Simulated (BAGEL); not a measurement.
# C2H6S (SMILES CSC): HF/cc-pVDZ (density fitting with qzvpp-jkfit)

Aim: the vertical singlet–triplet gap of C2H6S at HF/cc-pVDZ (density fitting with qzvpp-jkfit), from 2 runs. 

The calculation is run with BAGEL 1.2.2.

**Experimental background.**

NIST CCCBDB quotes, for the gas: dipole moment 1.5 D.

The results are compared with them further down.

## 1. The system as given

The species is C2H6S (9 atoms), meant as a singlet with charge 0. As SMILES, `CSC`. The coordinates come from a PBE0-D4/def2-TZVP relaxation.

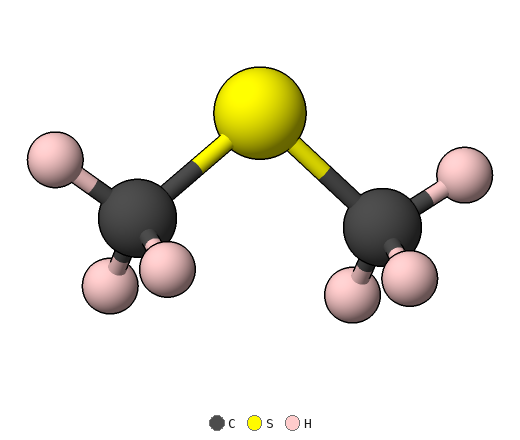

The structure, seen from a chosen angle (carbon dark grey, sulfur yellow, hydrogen pink).

## 2. A single-point energy at HF/cc-pVDZ (density fitting with qzvpp-jkfit)

The input, input.json:

```json
{ "bagel" : [

{
  "title" : "molecule",
  "basis" : "cc-pvdz.json",
  "df_basis" : "qzvpp-jkfit",
  "angstrom" : "true",
  "geometry" : [
    { "atom" : "C", "xyz" : [      -0.474900,       1.046900,      -0.732500 ] },
    { "atom" : "S", "xyz" : [       0.826500,      -0.185400,      -0.836000 ] },
    { "atom" : "C", "xyz" : [       0.522600,      -1.063400,       0.700100 ] },
    { "atom" : "H", "xyz" : [      -1.461300,       0.579200,      -0.706700 ] },
    { "atom" : "H", "xyz" : [      -0.404700,       1.666000,      -1.627400 ] },
    { "atom" : "H", "xyz" : [      -0.347400,       1.684100,       0.145100 ] },
    { "atom" : "H", "xyz" : [      -0.474300,      -1.508800,       0.710500 ] },
    { "atom" : "H", "xyz" : [       1.262800,      -1.861300,       0.767400 ] },
    { "atom" : "H", "xyz" : [       0.639300,      -0.403800,       1.562500 ] }
  ]
},

{
  "title" : "hf"
},

{
  "title" : "print",
  "file" : "orbitals.molden",
  "orbitals" : "true"
}

]}
```

The basis set cc-pVDZ is read from a file made from the Basis Set Exchange's data (not shown).

Launch:

```console
$ BAGEL_NUM_THREADS=1 BAGEL input.json > input.out
```

The program printed:

```text
* using 1 threads per process

  ===============================================================
  ===============================================================

  *** Geometry ***

  { "atom" : "C", "xyz" : [     -0.897431,      1.978354,     -1.384224 ] },
  { "atom" : "S", "xyz" : [      1.561859,     -0.350355,     -1.579811 ] },
  { "atom" : "C", "xyz" : [      0.987571,     -2.009535,      1.322997 ] },
  { "atom" : "H", "xyz" : [     -2.761457,      1.094529,     -1.335469 ] },
  { "atom" : "H", "xyz" : [     -0.764772,      3.148284,     -3.075340 ] },
  { "atom" : "H", "xyz" : [     -0.656491,      3.182488,      0.274199 ] },
  { "atom" : "H", "xyz" : [     -0.896297,     -2.851219,      1.342650 ] },
  { "atom" : "H", "xyz" : [      2.386346,     -3.517347,      1.450176 ] },
  { "atom" : "H", "xyz" : [      1.208102,     -0.763071,      2.952697 ] },

  Number of auxiliary basis functions:      386

  Since a DF basis is specified, we compute 2- and 3-index integrals:
    o Being stored without compression. Storage requirement is 0.018 GB

  Number of basis functions:       76
  Number of electrons      :       34

    * METHOD: MOLECULE                             0.15

  *** RHF ***

  === Nuclear Repulsion ===
   111.3970658976

      * DIIS with orbital gradients will be used.

  === RHF iteration (cc-pvdz.json) ===
      0       -476.65732533          0.01345732           0.04
      1       -476.74401565          0.00538729           0.04
      2       -476.75695354          0.00160568           0.04
      3       -476.75826597          0.00017295           0.04
      4       -476.75828112          0.00003539           0.04
      5       -476.75828243          0.00000780           0.04
      6       -476.75828248          0.00000166           0.04
      7       -476.75828249          0.00000052           0.04
      8       -476.75828249          0.00000014           0.04
      9       -476.75828249          0.00000004           0.04
     10       -476.75828249          0.00000001           0.04
     11       -476.75828249          0.00000000           0.04
    * SCF iteration converged.

    * Permanent dipole moment:
           (    0.445740,    -0.098347,    -0.455244) a.u.

    * METHOD: HF                                   0.59

    * METHOD: PRINT                                0.02

  ===============================================================
```

It took 0.91 s on 1 thread of Arm Neoverse V1, shared host.

## 3. The triplet

The input, input.json:

```json
{ "bagel" : [

{
  "title" : "molecule",
  "basis" : "cc-pvdz.json",
  "df_basis" : "qzvpp-jkfit",
  "angstrom" : true,
  "geometry" : [
    { "atom" : "C", "xyz" : [   -0.474900,    1.046900,   -0.732500 ] },
    { "atom" : "S", "xyz" : [    0.826500,   -0.185400,   -0.836000 ] },
    { "atom" : "C", "xyz" : [    0.522600,   -1.063400,    0.700100 ] },
    { "atom" : "H", "xyz" : [   -1.461300,    0.579200,   -0.706700 ] },
    { "atom" : "H", "xyz" : [   -0.404700,    1.666000,   -1.627400 ] },
    { "atom" : "H", "xyz" : [   -0.347400,    1.684100,    0.145100 ] },
    { "atom" : "H", "xyz" : [   -0.474300,   -1.508800,    0.710500 ] },
    { "atom" : "H", "xyz" : [    1.262800,   -1.861300,    0.767400 ] },
    { "atom" : "H", "xyz" : [    0.639300,   -0.403800,    1.562500 ] }
  ]
},
{
  "title" : "uhf",
  "nopen" : 2
},
{
  "title" : "print",
  "file" : "orbitals.molden",
  "orbitals" : true
}

]}
```

The basis set cc-pVDZ is read from a file made from the Basis Set Exchange's data (not shown).

Launch:

```console
$ BAGEL_NUM_THREADS=1 BAGEL input.json > input.out
```

The program printed:

```text
* using 1 threads per process

  ===============================================================
  ===============================================================

  *** Geometry ***

  { "atom" : "C", "xyz" : [     -0.897431,      1.978354,     -1.384224 ] },
  { "atom" : "S", "xyz" : [      1.561859,     -0.350355,     -1.579811 ] },
  { "atom" : "C", "xyz" : [      0.987571,     -2.009535,      1.322997 ] },
  { "atom" : "H", "xyz" : [     -2.761457,      1.094529,     -1.335469 ] },
  { "atom" : "H", "xyz" : [     -0.764772,      3.148284,     -3.075340 ] },
  { "atom" : "H", "xyz" : [     -0.656491,      3.182488,      0.274199 ] },
  { "atom" : "H", "xyz" : [     -0.896297,     -2.851219,      1.342650 ] },
  { "atom" : "H", "xyz" : [      2.386346,     -3.517347,      1.450176 ] },
  { "atom" : "H", "xyz" : [      1.208102,     -0.763071,      2.952697 ] },

  Number of auxiliary basis functions:      386

  Since a DF basis is specified, we compute 2- and 3-index integrals:
    o Being stored without compression. Storage requirement is 0.018 GB

  Number of basis functions:       76
  Number of electrons      :       34

    * METHOD: MOLECULE                             0.16

  *** Open-shell HF ***

  === Nuclear Repulsion ===
   111.3970658976

      * DIIS with orbital gradients will be used.

  === UHF iteration (cc-pvdz.json) ===
      0       -476.40276755          0.02835025           0.08
      1       -476.52632975          0.01218408           0.08
      2       -476.54912156          0.00567074           0.08
      3       -476.55443750          0.00145636           0.08
      4       -476.55597522          0.00040085           0.08
      5       -476.55612075          0.00017850           0.09
      6       -476.55619893          0.00006796           0.08
      7       -476.55620980          0.00002366           0.08
      8       -476.55621245          0.00000643           0.08
      9       -476.55621278          0.00000310           0.08
     10       -476.55621287          0.00000126           0.08
     11       -476.55621289          0.00000039           0.08
     12       -476.55621289          0.00000017           0.09
     13       -476.55621289          0.00000005           0.08
     14       -476.55621289          0.00000003           0.08
     15       -476.55621289          0.00000002           0.08
     16       -476.55621289          0.00000002           0.08
     17       -476.55621289          0.00000002           0.08
     18       -476.55621289          0.00000002           0.08
     19       -476.55621289          0.00000001           0.08
    * SCF iteration converged.

    * S^2 (UHF) is 2.0178

    * Permanent dipole moment:
           (    0.310394,    -0.068320,    -0.317192) a.u.

    * METHOD: UHF                                  1.73

    * METHOD: PRINT                                0.02

  ===============================================================
```

Wall time 2 s (1 thread of Arm Neoverse V1, shared host).

## 4. Outcome

Level: HF/cc-pVDZ (density fitting with qzvpp-jkfit).

```
                                        quantity          value
                           singlet: total energy  -476.75828 Eh
                          singlet: dipole moment         1.64 D
                            singlet: HOMO energy       -9.04 eV
                            singlet: LUMO energy        4.86 eV
                          singlet: HOMO–LUMO gap       13.90 eV
                           triplet: total energy  -476.55621 Eh
                          triplet: dipole moment         1.14 D
                                   triplet: ⟨S²⟩          2.018
vertical energy of the triplet above the singlet       5.499 eV
```

In words: At this shape the triplet lies 5.50 eV (127 kcal/mol) above the singlet. At HF/cc-pVDZ: Experiment gives 1.50 D for the dipole moment (NIST CCCBDB), so the computed value is 0.14 D (9 %) too high.
